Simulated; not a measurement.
# Atoms in Cr₅Se₈

Cr₅Se₈ (space group C2/m, No. 12); a = 11.690 Å, b = 7.251 Å, c = 8.505 Å and β = 132.4°. This is the relaxed structure, by r²SCAN.

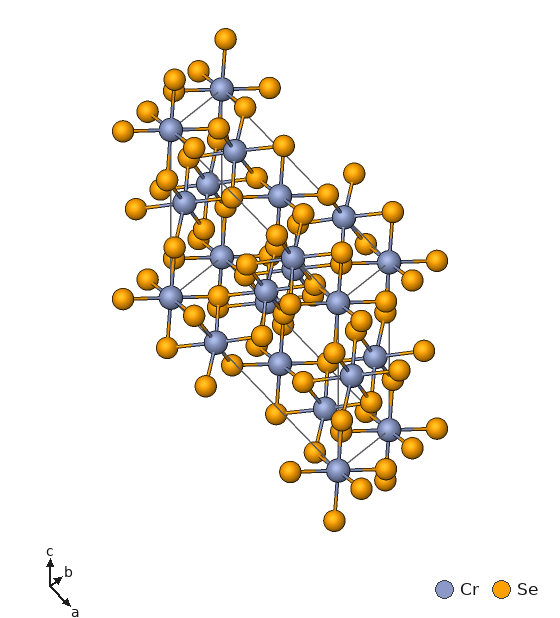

The frame is the conventional cell. Atoms beyond the cell are drawn where they complete the neighbours of those inside.

Around each Cr lie six Se, at the corners of an octahedron, 2.45–2.59 Å away. The CrSe₆ octahedra share faces, edges and corners with one another. The bonds link all atoms into one three-dimensional net.

The conventional cell holds 2 formula units in 532.7 Å³, which makes a density of 5.56 g/cm³. Whether Cr₅Se₈ takes this structure at room conditions isn't tested here.

Measured cost: 19 min on 4 threads of Arm Neoverse V1, shared host (cell relaxation, r2SCAN, spin-polarised, Cr5Se8, 13 atoms, k-mesh 7×7×6, cutoff 500 eV).
